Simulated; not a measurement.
# BH (singlet): one geometry, many settings at distance B1–H2 = 1.717 Å

What do other methods and options give for BH (singlet) at this geometry, and how long do they take?

The runs use an electronic-structure code, Gaussian basis; the settings change from run to run.

14 further runs of the same task are left out: 9 that didn't finish, 5 set aside as unsound or not needed.

## (1) The geometry

The geometry derives from a PBE0/def2-TZVP stationary point (not a proven minimum). One bond is set to the value named and the two fragments are kept rigid.

2 atoms, charge 0, spin multiplicity 1.

Atoms are counted from 1 here; the program's logs count them from 0.

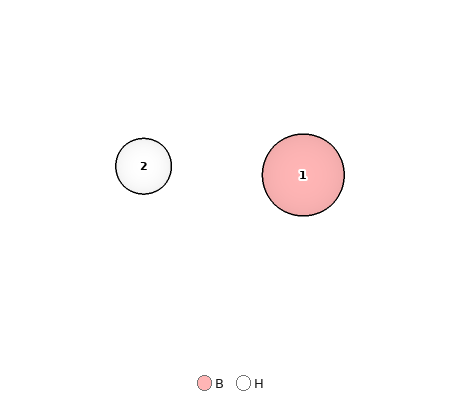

The structure; boron pink, hydrogen white; atoms are numbered from 1 in the order of the file.

## (2) CISDT/def2-SVP

Contents of in.yaml:

```yaml
crystal:
  periodic: [false, false, false]
  atoms:
    - {symbol: B, position_ang: [0.000000, 0.000000, 0.000000]}
    - {symbol: H, position_ang: [0.000000, 0.000000, 1.717000]}
basis:
  gaussian: {orbitals: def2-SVP}
correlation: {active_space: {ras: {orbitals: [2, 0, 16], electrons: 4, max_holes: 3, max_particles: 3}, fixed_orbitals: true}}
accuracy: high
```

Launch:

```
$ dft run in.yaml --threads 1 --pin off --events-out ev --progress --plain --max-ram 2393MiB
```

Standard output:

```text
Functional definition: HF
  name "HF"
  cite "Fock, Z. Phys. 61, 126 (1930) doi:10.1007/BF01340294"
  parent pbe
  exchange = exact_x
  correlation = 0
343 factors; integrals over basis functions are off by at most 2.7e-9 eV
mean field evaluation 1: about -681.0354 eV, gradient 8.8e0 eV
mean field evaluation 2: about -681.0357 eV, gradient 8.8e0 eV
mean field evaluation 4: about -681.6835 eV, gradient 9.0e-1 eV
mean field evaluation 8: about -681.6913 eV, gradient 3.4e-4 eV
mean field -681.69132495 eV, -25.0516941249 hartree, gradient 3.2e-8 eV, S^2 0.000000; 0 other end points of the search recorded, 0 dependent functions left out
reference -681.69132495 eV, -25.0516941249 hartree; 3, 3 occupied and 16, 16 virtual orbitals, 343 factors
state -684.23017137 eV, -25.1449950099 hartree
Total energy: -684.23017137 eV, -25.1449950099 hartree
```

It took 0.57 s on 1 thread of Arm Neoverse V2, shared host.

From the report: 2,463 determinants.

## (3) CCSDT/def2-SVP

Contents of in.yaml:

```yaml
crystal:
  periodic: [false, false, false]
  atoms:
    - {symbol: B, position_ang: [0.000000, 0.000000, 0.000000]}
    - {symbol: H, position_ang: [0.000000, 0.000000, 1.717000]}
basis:
  gaussian: {orbitals: def2-SVP}
magnetization: {spin_polarized: false}
hamiltonian: {xc: {name: PBE}}
correlation: {method: ccsdt, electrons: valence}
output: {forces: true}
```

Same command.

Standard output:

```text
Functional definition: PBE
  name "PBE"
  cite "Perdew, Burke & Ernzerhof, Phys. Rev. Lett. 77, 3865 (1996) doi:10.1103/PhysRevLett.77.3865"
  parent pbe
  parameter kappa = 0.804
  parameter beta = 0.06672455060314922
  exchange = pbe_x(kappa = kappa, mu = beta*pi^2/3)
  correlation = pbe_c(beta = beta)
309 factors; integrals over basis functions are off by at most 1.2e-7 eV
mean field evaluation 1: about -684.8265 eV, gradient 7.2e0 eV
mean field evaluation 2: about -684.8242 eV, gradient 7.2e0 eV
mean field evaluation 4: about -685.0459 eV, gradient 2.2e0 eV
mean field evaluation 8: about -685.0753 eV, gradient 4.3e-3 eV
mean field -685.07529529 eV, -25.1760527411 hartree, gradient 9.8e-7 eV, S^2 0.000000; 0 other end points of the search recorded, 0 dependent functions left out
1 core orbitals not correlated: weight in the atoms' cores, before any rotation towards them, 1.000 or more for the frozen orbitals, at most 0.000 for the correlated occupied ones
reference -681.53292823 eV, -25.0458731527 hartree; 2, 2 occupied and 16, 16 virtual orbitals, 309 factors
second order -1.83068624 eV of doubles, -0.10976334 eV of singles
cycle   1  -2.37669843 eV  change   -4.4e-1 eV  update   7.4e-2
cycle   2  -2.75940117 eV  change   -3.8e-1 eV  update   4.0e-2
cycle   3  -2.77251459 eV  change   -1.3e-2 eV  update   9.1e-3
cycle   4  -2.77891985 eV  change   -6.4e-3 eV  update   3.1e-3
cycle   5  -2.77827193 eV  change    6.5e-4 eV  update   1.0e-3
cycle   6  -2.77790646 eV  change    3.7e-4 eV  update   4.1e-4
cycle   7  -2.77797195 eV  change   -6.5e-5 eV  update   2.0e-4
cycle   8  -2.77802501 eV  change   -5.3e-5 eV  update   7.1e-5
cycle   9  -2.77793959 eV  change    8.5e-5 eV  update   2.1e-5
cycle  10  -2.77796949 eV  change   -3.0e-5 eV  update   6.8e-6
cycle  11  -2.77796891 eV  change    5.8e-7 eV  update   1.8e-6
cycle  12  -2.77796788 eV  change    1.0e-6 eV  update   5.2e-7
cycle  13  -2.77796727 eV  change    6.1e-7 eV  update   1.3e-7
cycle  14  -2.77796714 eV  change    1.4e-7 eV  update   4.5e-8
the calculation of the forces begins
mean field evaluation 16: about -681.5333 eV, gradient 7.0e0 eV
Total energy: -684.31089536 eV, -25.1479615620 hartree
Atom 0 at     0.000000     0.000000     0.000000 Å, force     0.000000    -0.000000     2.973478 eV/Å
Atom 1 at     0.000000     0.000000     1.717000 Å, force    -0.000000    -0.000000    -2.973478 eV/Å
Dipole moment:    -0.000000     0.000000    -0.026281 e Å
```

It took 0.54 s on 1 thread of Arm Neoverse V2, shared host.

From the report: correlation -2.7780 eV; T1 0.014; largest double amplitude 0.14. The orbitals are Kohn-Sham ones, so correlation energy and T1 don't compare with those on Hartree-Fock orbitals.

## (4) MRCISD+Q(relaxed)(2,4)/6-31G

Contents of in.yaml:

```yaml
crystal:
  periodic: [false, false, false]
  atoms:
    - {symbol: B, position_ang: [0.000000, 0.000000, 0.000000]}
    - {symbol: H, position_ang: [0.000000, 0.000000, 1.717000]}
basis:
  gaussian: {orbitals: 6-31G}
correlation: {method: fic_mrcisd_q_relaxed, electrons: outside_noble_gas, active_space: {window: {electrons: 2, orbitals: 4}}}
```

Same command.

Standard output:

```text
Functional definition: HF
  name "HF"
  cite "Fock, Z. Phys. 61, 126 (1930) doi:10.1007/BF01340294"
  parent pbe
  exchange = exact_x
  correlation = 0
158 factors; integrals over basis functions are off by at most 3.4e-4 eV
mean field evaluation 1: about -681.4944 eV, gradient 8.7e0 eV
mean field evaluation 2: about -681.4944 eV, gradient 8.7e0 eV
mean field evaluation 4: about -682.1300 eV, gradient 7.1e-1 eV
mean field evaluation 8: about -682.1337 eV, gradient 2.4e-4 eV
mean field -682.13371577 eV, -25.0679516878 hartree, gradient 2.7e-6 eV, S^2 0.000000; 0 other end points of the search recorded, 0 dependent functions left out; unrestricted orbitals would lower it
reference -682.13371577 eV, -25.0679516878 hartree; 3, 3 occupied and 8, 8 virtual orbitals, 158 factors
state -683.18234141 eV, -25.1064879690 hartree
contracted CI cycle   1: correlation 0.00000000 eV, 0.0000000000 hartree, residual 5.56e0 eV
contracted CI cycle   2: correlation -0.81108136 eV, -0.0298066904 hartree, residual 2.01e0 eV
contracted CI cycle   3: correlation -0.96174690 eV, -0.0353435467 hartree, residual 1.00e0 eV
contracted CI cycle   4: correlation -0.98697764 eV, -0.0362707594 hartree, residual 3.74e-1 eV
contracted CI cycle   5: correlation -0.99150884 eV, -0.0364372780 hartree, residual 1.79e-1 eV
contracted CI cycle   6: correlation -0.99252141 eV, -0.0364744891 hartree, residual 7.26e-2 eV
contracted CI cycle   7: correlation -0.99267468 eV, -0.0364801218 hartree, residual 2.63e-2 eV
contracted CI cycle   8: correlation -0.99270435 eV, -0.0364812119 hartree, residual 1.34e-2 eV
contracted CI cycle   9: correlation -0.99270975 eV, -0.0364814103 hartree, residual 4.05e-3 eV
contracted CI cycle  10: correlation -0.99271023 eV, -0.0364814281 hartree, residual 1.30e-3 eV
contracted CI cycle  11: correlation -0.99271028 eV, -0.0364814298 hartree, residual 6.21e-4 eV
state -683.18234141 eV, -25.1064879690 hartree; corrected -684.22037320 eV, -25.1446349340 hartree
state -682.96155544 eV, -25.0983742343 hartree
contracted CI cycle   1: correlation -0.00000000 eV, -0.0000000000 hartree, residual 5.34e0 eV
contracted CI cycle   2: correlation -1.07813541 eV, -0.0396207456 hartree, residual 1.82e0 eV
contracted CI cycle   3: correlation -1.19233846 eV, -0.0438176301 hartree, residual 6.14e-1 eV
contracted CI cycle   4: correlation -1.20398673 eV, -0.0442456961 hartree, residual 2.98e-1 eV
contracted CI cycle   5: correlation -1.20727564 eV, -0.0443665614 hartree, residual 1.84e-1 eV
contracted CI cycle   6: correlation -1.20837814 eV, -0.0444070776 hartree, residual 1.02e-1 eV
contracted CI cycle   7: correlation -1.20868436 eV, -0.0444183310 hartree, residual 4.65e-2 eV
contracted CI cycle   8: correlation -1.20875365 eV, -0.0444208772 hartree, residual 1.57e-2 eV
contracted CI cycle   9: correlation -1.20876072 eV, -0.0444211373 hartree, residual 4.63e-3 eV
contracted CI cycle  10: correlation -1.20876137 eV, -0.0444211612 hartree, residual 1.07e-3 eV
contracted CI cycle  11: correlation -1.20876141 eV, -0.0444211624 hartree, residual 3.37e-4 eV
state -682.96155544 eV, -25.0983742343 hartree; corrected -684.25256389 eV, -25.1458179199 hartree
state -682.96155544 eV, -25.0983742343 hartree; corrected -684.25256389 eV, -25.1458179199 hartree
the orbitals are reached from a further start. From the first start the search ends at -683.18124060 eV, -25.1064475154 hartree
WARN: the results are in doubt because another end's mean lies 0.221 eV lower, and its corrected mean 0.032 eV higher
Total energy: -684.25256389 eV, -25.1458179199 hartree
In doubt: another end's mean lies 0.221 eV lower, and its corrected mean 0.032 eV higher
```

It took 0.57 s on 1 thread of Arm Neoverse V2, shared host.

From the report: 16 determinants; active occupations 1.92, 0.08, 0.00, 0.00. Mind the lines of doubt at the end of the log.

## (5) MP2 on RHF/def2-TZVP

Contents of in.yaml:

```yaml
crystal:
  periodic: [false, false, false]
  atoms:
    - {symbol: B, position_ang: [0.000000, 0.000000, 0.000000]}
    - {symbol: H, position_ang: [0.000000, 0.000000, 1.717000]}
basis:
  gaussian: {orbitals: def2-TZVP}
magnetization: {spin_polarized: false}
correlation: {method: mp2, electrons: outside_noble_gas}
```

The command is unchanged.

Standard output:

```text
Functional definition: HF
  name "HF"
  cite "Fock, Z. Phys. 61, 126 (1930) doi:10.1007/BF01340294"
  parent pbe
  exchange = exact_x
  correlation = 0
245 factors; integrals over basis functions are off by at most 4.6e-4 eV
mean field evaluation 1: about -681.8848 eV, gradient 8.8e0 eV
mean field evaluation 2: about -681.8847 eV, gradient 8.8e0 eV
mean field evaluation 4: about -682.5582 eV, gradient 1.1e0 eV
mean field evaluation 8: about -682.5708 eV, gradient 6.0e-4 eV
mean field -682.57077322 eV, -25.0840132526 hartree, gradient 3.7e-6 eV, S^2 0.000000; 0 other end points of the search recorded, 0 dependent functions left out; unrestricted orbitals would lower it
1 core orbitals not correlated: weight in the atoms' cores, before any rotation towards them, 1.000 or more for the frozen orbitals, at most 0.000 for the correlated occupied ones
reference -682.57077322 eV, -25.0840132526 hartree; 2, 2 occupied and 34, 34 virtual orbitals, 245 factors
second order -1.99356924 eV of doubles, -0.00000000 eV of singles
Total energy: -684.56434246 eV, -25.1572755709 hartree
```

It took 0.09 s on 1 thread of Arm Neoverse V2, shared host.

## (6) FCI/6-31G*

Contents of in.yaml:

```yaml
crystal:
  periodic: [false, false, false]
  atoms:
    - {symbol: B, position_ang: [0.000000, 0.000000, 0.000000]}
    - {symbol: H, position_ang: [0.000000, 0.000000, 1.717000]}
basis:
  gaussian: {orbitals: "6-31G*", fitting: {mean_field: def2-universal-jkfit}}
correlation: {method: fci, electrons: valence}
scf: {lower_state_search: off}
output: {forces: true}
```

Launched as before.

Standard output:

```text
Functional definition: HF
  name "HF"
  cite "Fock, Z. Phys. 61, 126 (1930) doi:10.1007/BF01340294"
  parent pbe
  exchange = exact_x
  correlation = 0
these checks for a lower state are left out or cut short: starts, cluster_reference, orbital_swaps, neighbouring_geometries, increment
93 factors; integrals over basis functions are off by at most 1.4e-1 eV
mean field evaluation 1: about -681.5661 eV, gradient 9.3e0 eV
mean field evaluation 2: about -682.2161 eV, gradient 2.5e0 eV
mean field evaluation 4: about -682.2557 eV, gradient 7.3e-2 eV
mean field -682.25571839 eV, -25.0724352012 hartree, gradient 2.0e-6 eV, S^2 0.000000; 0 other end points of the search recorded, 0 dependent functions left out; unrestricted orbitals would lower it
1 core orbitals not correlated: weight in the atoms' cores, before any rotation towards them, 1.000 or more for the frozen orbitals, at most 0.000 for the correlated occupied ones
reference -682.25571839 eV, -25.0724352012 hartree; 2, 2 occupied and 14, 14 virtual orbitals, 93 factors
state -684.72482909 eV, -25.1631733459 hartree
the calculation of the forces begins
mean field evaluation 8: about -682.2557 eV, gradient 2.0e-6 eV
Total energy: -684.72482909 eV, -25.1631733459 hartree
Atom 0 at     0.000000     0.000000     0.000000 Å, force    -0.000000    -0.000000     2.710499 eV/Å
Atom 1 at     0.000000     0.000000     1.717000 Å, force     0.000000     0.000000    -2.710499 eV/Å
Dipole moment:     0.000000     0.000000    -0.049723 e Å
Checks for a lower state left out: starts, cluster_reference, orbital_swaps, neighbouring_geometries, increment
```

Wall time 0.54 s (1 thread of Arm Neoverse V2, shared host).

From the report: 3,888 determinants, symmetry A1.

## (7) CISD/x2c-TZVPPall

Contents of in.yaml:

```yaml
crystal:
  periodic: [false, false, false]
  atoms:
    - {symbol: B, position_ang: [0.000000, 0.000000, 0.000000]}
    - {symbol: H, position_ang: [0.000000, 0.000000, 1.717000]}
basis:
  gaussian: {orbitals: x2c-TZVPPall}
correlation: {active_space: {ras: {orbitals: [3, 0, 42], electrons: 6, max_holes: 2, max_particles: 2}, fixed_orbitals: true}}
```

The command is unchanged.

Standard output:

```text
Functional definition: HF
  name "HF"
  cite "Fock, Z. Phys. 61, 126 (1930) doi:10.1007/BF01340294"
  parent pbe
  exchange = exact_x
  correlation = 0
266 factors; integrals over basis functions are off by at most 1.3e-3 eV
mean field evaluation 1: about -682.0701 eV, gradient 8.8e0 eV
mean field evaluation 2: about -682.0701 eV, gradient 8.8e0 eV
mean field evaluation 4: about -682.7434 eV, gradient 1.1e0 eV
mean field evaluation 8: about -682.7557 eV, gradient 6.7e-4 eV
mean field -682.75566498 eV, -25.0908078997 hartree, gradient 4.2e-6 eV, S^2 0.000000; 0 other end points of the search recorded, 0 dependent functions left out
reference -682.75566498 eV, -25.0908078997 hartree; 3, 3 occupied and 42, 42 virtual orbitals, 266 factors
state -685.91963435 eV, -25.2070816294 hartree
Total energy: -685.91963435 eV, -25.2070816294 hartree
Relativity: scalar
```

It took 0.84 s on 1 thread of Arm Neoverse V2, shared host.

From the report: 6,463 determinants.

## (8) MP2 on RHF/def2-TZVP

Contents of in.yaml:

```yaml
crystal:
  periodic: [false, false, false]
  atoms:
    - {symbol: B, position_ang: [0.000000, 0.000000, 0.000000]}
    - {symbol: H, position_ang: [0.000000, 0.000000, 1.717000]}
basis:
  gaussian: {orbitals: def2-TZVP}
magnetization: {spin_polarized: false}
correlation: {method: mp2, electrons: all}
```

The command is unchanged.

Standard output:

```text
Functional definition: HF
  name "HF"
  cite "Fock, Z. Phys. 61, 126 (1930) doi:10.1007/BF01340294"
  parent pbe
  exchange = exact_x
  correlation = 0
245 factors; integrals over basis functions are off by at most 4.6e-4 eV
mean field evaluation 1: about -681.8848 eV, gradient 8.8e0 eV
mean field evaluation 2: about -681.8847 eV, gradient 8.8e0 eV
mean field evaluation 4: about -682.5582 eV, gradient 1.1e0 eV
mean field evaluation 8: about -682.5708 eV, gradient 6.0e-4 eV
mean field -682.57077322 eV, -25.0840132526 hartree, gradient 3.7e-6 eV, S^2 0.000000; 0 other end points of the search recorded, 0 dependent functions left out; unrestricted orbitals would lower it
reference -682.57077322 eV, -25.0840132526 hartree; 3, 3 occupied and 34, 34 virtual orbitals, 245 factors
second order -2.39914698 eV of doubles, -0.00000000 eV of singles
Total energy: -684.96992020 eV, -25.1721802781 hartree
```

It took 0.09 s on 1 thread of Arm Neoverse V2, shared host.

## (9) CCSD on UHF/6-31++G**

Contents of in.yaml:

```yaml
crystal:
  periodic: [false, false, false]
  atoms:
    - {symbol: B, position_ang: [0.000000, 0.000000, 0.000000]}
    - {symbol: H, position_ang: [0.000000, 0.000000, 1.717000]}
basis:
  gaussian: {orbitals: "6-31++G**"}
magnetization: {spin_polarized: true, initial_magnetization: 0}
correlation: {method: ccsd, electrons: outside_noble_gas}
output: {forces: true}
```

Same command.

Standard output:

```text
Functional definition: HF
  name "HF"
  cite "Fock, Z. Phys. 61, 126 (1930) doi:10.1007/BF01340294"
  parent pbe
  exchange = exact_x
  correlation = 0
221 factors; integrals over basis functions are off by at most 9.3e-4 eV
mean field evaluation 1: about -681.7124 eV, gradient 6.1e0 eV
mean field evaluation 2: about -681.7125 eV, gradient 6.1e0 eV
mean field evaluation 4: about -682.3782 eV, gradient 7.5e-1 eV
mean field evaluation 8: about -682.3905 eV, gradient 3.5e-4 eV
mean field evaluation 16: about -682.4594 eV, gradient 3.4e-3 eV
mean field evaluation 32: about -682.3905 eV, gradient 3.4e-5 eV
mean field evaluation 64: about -673.1520 eV, gradient 7.0e0 eV
mean field evaluation 96: about -676.2960 eV, gradient 3.3e0 eV
mean field evaluation 128: about -681.1744 eV, gradient 2.1e-3 eV
mean field evaluation 160: about -681.6840 eV, gradient 1.6e0 eV
mean field evaluation 192: about -681.1744 eV, gradient 3.6e-4 eV
mean field evaluation 224: about -681.1744 eV, gradient 1.1e-2 eV
mean field evaluation 256: about -674.4144 eV, gradient 8.2e0 eV
mean field evaluation 288: about -675.4085 eV, gradient 2.6e-2 eV
mean field evaluation 320: about -681.1751 eV, gradient 2.9e-1 eV
mean field evaluation 352: about -682.3905 eV, gradient 9.7e-4 eV
mean field evaluation 384: about -677.0012 eV, gradient 1.7e-1 eV
mean field evaluation 416: about -681.1744 eV, gradient 9.2e-3 eV
mean field evaluation 448: about -675.7881 eV, gradient 5.0e-2 eV
mean field -682.45940046 eV, -25.0799203795 hartree, gradient 2.8e-6 eV, S^2 0.314632; 14 other end points of the search recorded, 0 dependent functions left out
determinant -682.45940046 eV, -25.0799203795 hartree, with singles and doubles -684.88488848 eV, -25.1690554200 hartree
determinant -681.17436162 eV, -25.0326960731 hartree, with singles and doubles -682.89681291 eV, -25.0959949904 hartree
determinant -676.99989686 eV, -24.8792873226 hartree, with singles and doubles -680.02149725 eV, -24.9903290888 hartree
determinant -675.78823898 eV, -24.8347597167 hartree, with singles and doubles -677.86641016 eV, -24.9111310989 hartree
determinant -682.39049388 eV, -25.0773881091 hartree, with singles and doubles -684.93985014 eV, -25.1710752238 hartree
1 core orbitals not correlated: weight in the atoms' cores, before any rotation towards them, 1.000 or more for the frozen orbitals, at most 0.000 for the correlated occupied ones
reference -682.45940046 eV, -25.0799203795 hartree; 2, 2 occupied and 22, 22 virtual orbitals, 221 factors
second order -1.48358224 eV of doubles, -0.00000000 eV of singles
cycle   1  -2.39508955 eV  change   -4.4e-2 eV  update   2.2e-2
cycle   2  -2.40153280 eV  change   -6.4e-3 eV  update   8.8e-3
cycle   3  -2.41049126 eV  change   -9.0e-3 eV  update   5.5e-3
cycle   4  -2.42266621 eV  change   -1.2e-2 eV  update   4.1e-3
cycle   5  -2.43157019 eV  change   -8.9e-3 eV  update   2.5e-3
cycle   6  -2.43404127 eV  change   -2.5e-3 eV  update   9.5e-4
cycle   7  -2.43461443 eV  change   -5.7e-4 eV  update   3.8e-4
cycle   8  -2.43503741 eV  change   -4.2e-4 eV  update   2.0e-4
cycle   9  -2.43528431 eV  change   -2.5e-4 eV  update   8.7e-5
cycle  10  -2.43534245 eV  change   -5.8e-5 eV  update   3.1e-5
cycle  11  -2.43535152 eV  change   -9.1e-6 eV  update   1.2e-5
cycle  12  -2.43534948 eV  change    2.0e-6 eV  update   5.3e-6
cycle  13  -2.43534787 eV  change    1.6e-6 eV  update   2.5e-6
cycle  14  -2.43534726 eV  change    6.2e-7 eV  update   1.4e-6
cycle  15  -2.43534726 eV  change   -4.6e-9 eV  update   8.0e-7
cycle  16  -2.43534741 eV  change   -1.5e-7 eV  update   4.1e-7
the calculation of the forces begins
Total energy: -684.89474788 eV, -25.1694177462 hartree
Atom 0 at     0.000000     0.000000     0.000000 Å, force     0.000000     0.000000     2.929170 eV/Å
Atom 1 at     0.000000     0.000000     1.717000 Å, force    -0.000000     0.000000    -2.929170 eV/Å
Dipole moment:    -0.000000     0.000000    -0.064749 e Å
```

Wall time 0.84 s (1 thread of Arm Neoverse V2, shared host).

From the report: ⟨S²⟩ of the determinant 0.315 (pure singlet: 0.00); correlation -2.4353 eV; T1 0.131; largest double amplitude 0.12.

(Continued in part 2 of 2.)
